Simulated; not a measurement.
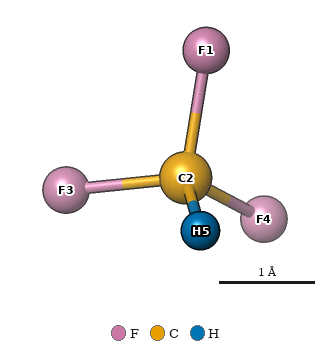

The structure as given in the input (ball-and-stick view, seen at a tilt; atoms are numbered from 1 in the order of the input). Bond lengths as drawn: C–F 1.36 Å and C–H 1.16 Å.

# Geometry relaxation, with input and output: CHF₃

- system: CHF₃
- method: RKS PBE0-D4/def2-TZVP

Figures and captions count atoms from 1; the log counts them from 0 in places.

### The input
```yaml
crystal:
  periodic: [false, false, false]
  atoms:
    - {symbol: F, position_ang: [-0.031691, 1.128664, 1.047229]}
    - {symbol: C, position_ang: [-0.008933, -0.044087, 0.358895]}
    - {symbol: F, position_ang: [1.062779, -0.724422, 0.846998]}
    - {symbol: F, position_ang: [-1.097955, -0.734085, 0.792023]}
    - {symbol: H, position_ang: [0.019787, 0.097567, -0.794844]}
basis:
  gaussian: {orbitals: def2-TZVP}
hamiltonian: {xc: pbe0, dispersion: d4}
relax: {f_tol: 0.005, max_steps: 200}
```

Run on 4 threads of Arm Neoverse V1, 23 GiB of memory available, shared host.

Launched with:
```bash
dft run in.yaml --threads 4 --pin off --events-out ev --progress --plain --max-ram 9574MiB
```

### The program's output
```
Functional definition: PBE0
  name "PBE0"
  cite "Adamo & Barone, J. Chem. Phys. 110, 6158 (1999) doi:10.1063/1.478522"
  cite "Perdew, Burke & Ernzerhof, Phys. Rev. Lett. 77, 3865 (1996) doi:10.1103/PhysRevLett.77.3865"
  parent pbe
  parameter a = 0.25
  parameter kappa = 0.804
  parameter beta = 0.06672455060314922
  exchange = (1 - a)*pbe_x(kappa = kappa, mu = beta*pi^2/3) + a*exact_x
  correlation = pbe_c(beta = beta)
692 factors; their error is unknown
mean field evaluation 1: about -9197.2641 eV, gradient 3.7e1 eV
mean field evaluation 2: about -9195.5442 eV, gradient 5.2e1 eV
mean field evaluation 4: about -9198.9966 eV, gradient 9.1e-1 eV
mean field evaluation 8: about -9199.0254 eV, gradient 3.5e-1 eV
mean field evaluation 16: about -9199.0255 eV, gradient 1.6e-5 eV
mean field -9199.02549254 eV, -338.0579515274 hartree, gradient 1.6e-5 eV, S^2 0.000000; 0 other end points of the search recorded, 0 dependent functions left out
the calculation of the forces begins
reference -9199.02550715 eV, -338.0579520643 hartree; 17, 17 occupied and 113, 113 virtual orbitals, 692 factors
relax step   1: F+E_penalty+E_count = -9199.06382674 eV  Δ(F+E_penalty+E_count) = +0.000e0 eV  max|allowed force component| = 2.103e0 eV/Å  Δτ_max = 0.0000 Å  (26 SCF iters, accepted)
these checks for a lower state are left out or cut short: starts, cluster_reference, orbital_swaps, neighbouring_geometries, increment
692 factors; their error is unknown
mean field -9199.22237563 eV, -338.0651868474 hartree, gradient 1.5e-5 eV, S^2 0.000000; 0 other end points of the search recorded, 0 dependent functions left out
the calculation of the forces begins
reference -9199.22239014 eV, -338.0651873808 hartree; 17, 17 occupied and 113, 113 virtual orbitals, 692 factors
relax step   2: F+E_penalty+E_count = -9199.26063371 eV  Δ(F+E_penalty+E_count) = -1.968e-1 eV  max|allowed force component| = 5.674e-1 eV/Å  Δτ_max = 0.0829 Å  (29 SCF iters, accepted)
these checks for a lower state are left out or cut short: starts, cluster_reference, orbital_swaps, neighbouring_geometries, increment
692 factors; their error is unknown
mean field evaluation 32: about -9199.2385 eV, gradient 1.7e-5 eV
mean field -9199.23847397 eV, -338.0657784507 hartree, gradient 1.7e-5 eV, S^2 0.000000; 0 other end points of the search recorded, 0 dependent functions left out
the calculation of the forces begins
reference -9199.23848845 eV, -338.0657789828 hartree; 17, 17 occupied and 113, 113 virtual orbitals, 692 factors
relax step   3: F+E_penalty+E_count = -9199.27674829 eV  Δ(F+E_penalty+E_count) = -1.611e-2 eV  max|allowed force component| = 9.365e-2 eV/Å  Δτ_max = 0.0217 Å  (30 SCF iters, accepted)
these checks for a lower state are left out or cut short: starts, cluster_reference, orbital_swaps, neighbouring_geometries, increment
692 factors; their error is unknown
mean field -9199.23860909 eV, -338.0657834163 hartree, gradient 1.7e-5 eV, S^2 0.000000; 0 other end points of the search recorded, 0 dependent functions left out
the calculation of the forces begins
reference -9199.23862358 eV, -338.0657839487 hartree; 17, 17 occupied and 113, 113 virtual orbitals, 692 factors
relax step   4: F+E_penalty+E_count = -9199.27688470 eV  Δ(F+E_penalty+E_count) = -1.364e-4 eV  max|allowed force component| = 1.683e-3 eV/Å  Δτ_max = 0.0025 Å  (32 SCF iters, accepted)
692 factors; their error is unknown
mean field evaluation 64: about -9199.2386 eV, gradient 1.7e-5 eV
```

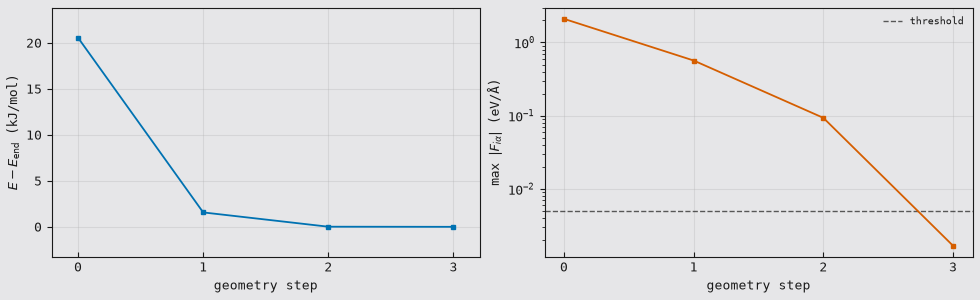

Progress of the relaxation, step by step (the first geometry is step 0 here and step 1 in the log).

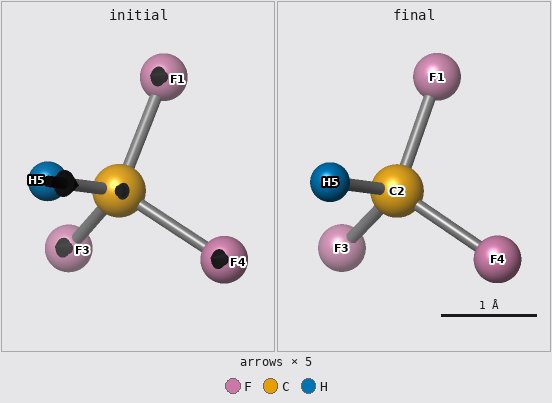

Before (left) and after (right) the relaxation, at one scale (ball-and-stick view, seen at a tilt). The black arrows give the displacements, magnified 5 times. H5 moves most after the best rigid fit: 0.10 Å. By element the largest moves are H 0.10 Å, F 0.04 Å, C 0.03 Å. Among the contacts that change: C2–H5 1.163 → 1.093 Å, C2–F3 1.360 → 1.331 Å. Among the angles that change: F1–C2–F3 105.2° → 108.5°, F1–C2–H5 113.4° → 110.4°. After 3 geometry steps the energy has fallen by 20.6 kJ/mol. The largest force component goes from 2.1 to 0.0017 eV/Å. (Atoms are counted from 1 in the order of the input.)

```
mean field -9199.23860909 eV, -338.0657834163 hartree, gradient 1.7e-5 eV, S^2 0.000000; 1 other end points of the search recorded, 0 dependent functions left out
the calculation of the forces begins
reference -9199.23862358 eV, -338.0657839487 hartree; 17, 17 occupied and 113, 113 virtual orbitals, 692 factors
Total energy: -9199.27689919 eV, -338.0671905513 hartree
Atom 0 at    -0.030588     1.134098     1.002921 Å, force     0.000010    -0.001683    -0.000083 eV/Å
Atom 1 at    -0.009721    -0.047967     0.390553 Å, force    -0.000015    -0.000076     0.000603 eV/Å
Atom 2 at     1.063873    -0.718976     0.802679 Å, force    -0.001472     0.000813     0.000187 eV/Å
Atom 3 at    -1.096843    -0.728639     0.747704 Å, force     0.001453     0.000826     0.000261 eV/Å
Atom 4 at     0.017266     0.085121    -0.693556 Å, force     0.000024     0.000120    -0.000967 eV/Å
Dipole moment:     0.007993     0.039415    -0.321075 e Å
```

### Trajectory as extended XYZ (Å, eV, eV/Å), 4 frames, from step=1 to step=4
```
5
Properties=species:S:1:pos:R:3:forces:R:3 step=1 energy=-9199.06383
F    -0.0317    1.1287    1.0472    0.0344  -0.6464  -1.2380
C    -0.0089   -0.0441    0.3589   -0.0329  -0.1623   1.3224
F     1.0628   -0.7244    0.8470   -0.6606   0.5304  -1.1110
F    -1.0980   -0.7341    0.7920    0.7115   0.5365  -1.0761
H     0.0198    0.0976   -0.7948   -0.0523  -0.2583   2.1026
5
Properties=species:S:1:pos:R:3:forces:R:3 step=2 energy=-9199.26063
F    -0.0308    1.1420    1.0114    0.0105  -0.5145  -0.3235
C    -0.0096   -0.0476    0.3875   -0.0050  -0.0248   0.2024
F     1.0714   -0.7243    0.8097   -0.4720   0.3024  -0.2353
F    -1.1047   -0.7340    0.7543    0.4806   0.3066  -0.2110
H     0.0177    0.0875   -0.7126   -0.0141  -0.0697   0.5674
5
Properties=species:S:1:pos:R:3:forces:R:3 step=3 energy=-9199.27675
F    -0.0306    1.1343    1.0022   -0.0002   0.0019   0.0094
C    -0.0097   -0.0479    0.3903   -0.0017  -0.0082   0.0666
F     1.0640   -0.7189    0.8019    0.0024  -0.0026   0.0089
F    -1.0969   -0.7286    0.7470   -0.0028  -0.0026   0.0088
H     0.0172    0.0848   -0.6911    0.0023   0.0115  -0.0936
5
Properties=species:S:1:pos:R:3:forces:R:3 step=4 energy=-9199.27688
F    -0.0306    1.1341    1.0029    0.0000  -0.0017  -0.0001
C    -0.0097   -0.0480    0.3906    0.0000  -0.0001   0.0006
F     1.0639   -0.7190    0.8027   -0.0015   0.0008   0.0002
F    -1.0968   -0.7286    0.7477    0.0015   0.0008   0.0003
H     0.0173    0.0851   -0.6936    0.0000   0.0001  -0.0010
```

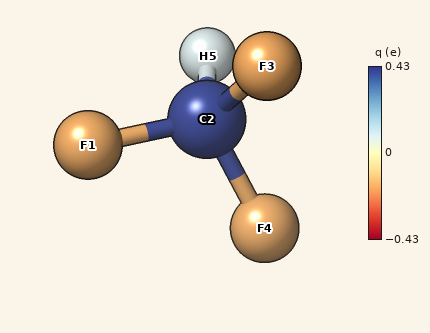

Mulliken charges, as the colour of each atom (ball-and-stick view, seen at a tilt; atoms are numbered from 1 in the order of the input; Mulliken charges depend strongly on the basis). By element: F −0.16, C +0.41 and H +0.08 e.

### Results in brief

| quantity | value |
| --- | --- |
| outcome | converged |
| total energy | −9199.2769 eV |
| mean-field energy | −9199.2386 eV |
| dispersion energy | −0.0383 eV |
| SCF solution under orbital rotations | stable |
| largest force (length of the vector) at the end | 0.002 eV/Å |
| dipole moment | 1.55 D |
| wall time | 4.3 s (CPU time 15 s) |
| peak memory | 0.43 GiB |
